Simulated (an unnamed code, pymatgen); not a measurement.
# Which functional gets the lattice constants of WC right?

WC (space group P6̄m2, No. 187), a = 2.906 Å and c = 2.838 Å, as measured (doi:10.1063/1.3481667). The cell and the atoms were relaxed at zero pressure with eight functionals in the unnamed code.

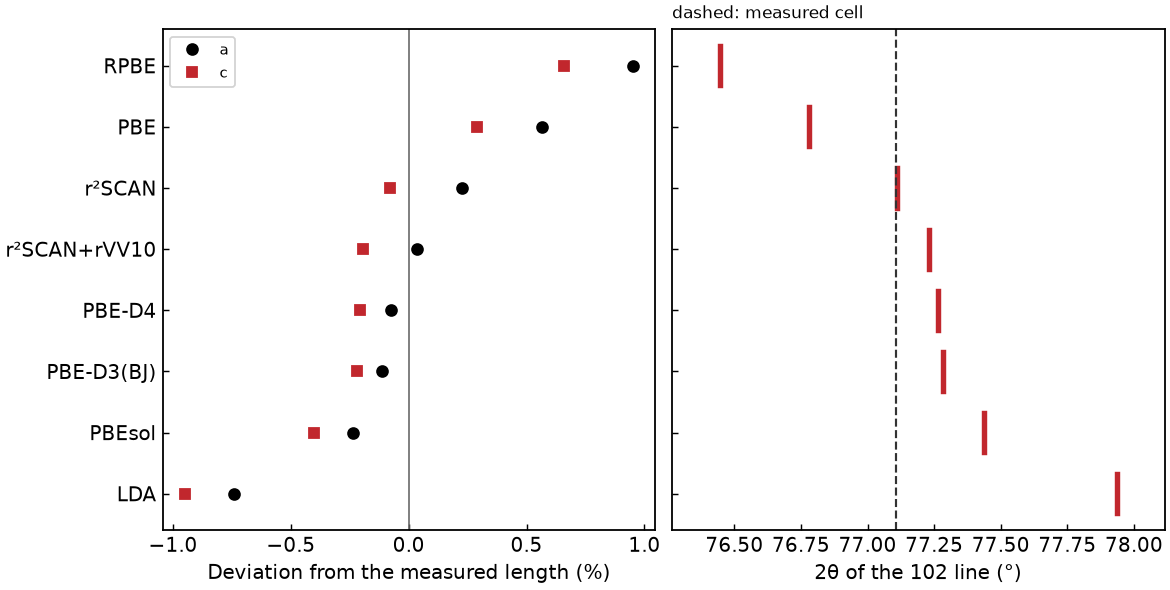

r²SCAN+rVV10 comes closest to the measured volume (−0.1 %); LDA gives the smallest cell (−2.4 %) and RPBE the largest (+2.6 %). LDA, PBEsol and PBE follow in their usual order: LDA binds most strongly, PBE least. The dispersion correction in PBE-D3(BJ) makes the cell's volume 1.8 % smaller than with PBE alone. In a powder pattern that matters: with Cu Kα₁ radiation (1.5406 Å) the (102) line stands at 77.11° for the measured cell and between 76.45° and 77.94° for the computed ones. The computed cells leave out thermal expansion and zero-point motion, which usually make a real cell slightly larger; it was measured at 300 K.

| functional | a (Å) | c (Å) | volume (%) |
| --- | --- | --- | --- |
| measured | 2.906 | 2.838 |  |
| LDA | 2.884 | 2.811 | −2.4 |
| PBEsol | 2.899 | 2.826 | −0.9 |
| PBE-D3(BJ) | 2.903 | 2.831 | −0.4 |
| PBE-D4 | 2.904 | 2.832 | −0.4 |
| r²SCAN+rVV10 | 2.907 | 2.832 | −0.1 |
| r²SCAN | 2.912 | 2.835 | +0.4 |
| PBE | 2.922 | 2.846 | +1.4 |
| RPBE | 2.934 | 2.856 | +2.6 |

Measured cost of the runs behind these results (WC), all on 4 threads of Arm Neoverse V1, shared host:

| program | run | level | atoms | k-mesh | cutoff | wall time |
| --- | --- | --- | --- | --- | --- | --- |
| pymatgen | X-ray powder pattern | – | – | – | – | 1.9 s |
| unnamed code | cell relaxation | PBE | 2 | 13×13×12 | 420 eV | 8.4 s |
| unnamed code | cell relaxation | LDA | 2 | 13×13×12 | 420 eV | 8.3 s |
| unnamed code | cell relaxation | PBEsol | 2 | 13×13×12 | 420 eV | 8.6 s |
| unnamed code | cell relaxation | PBE-D3(BJ) | 2 | 13×13×12 | 420 eV | 6.2 s |
| unnamed code | cell relaxation | PBE-D4 | 2 | 13×13×12 | 420 eV | 6.9 s |
| unnamed code | cell relaxation | RPBE | 2 | 13×13×12 | 420 eV | 8.3 s |
| unnamed code | cell relaxation | r2SCAN | 2 | 13×13×12 | 500 eV | 11 s |
| unnamed code | cell relaxation | r2SCAN+rVV10 | 2 | 13×13×12 | 500 eV | 11 s |
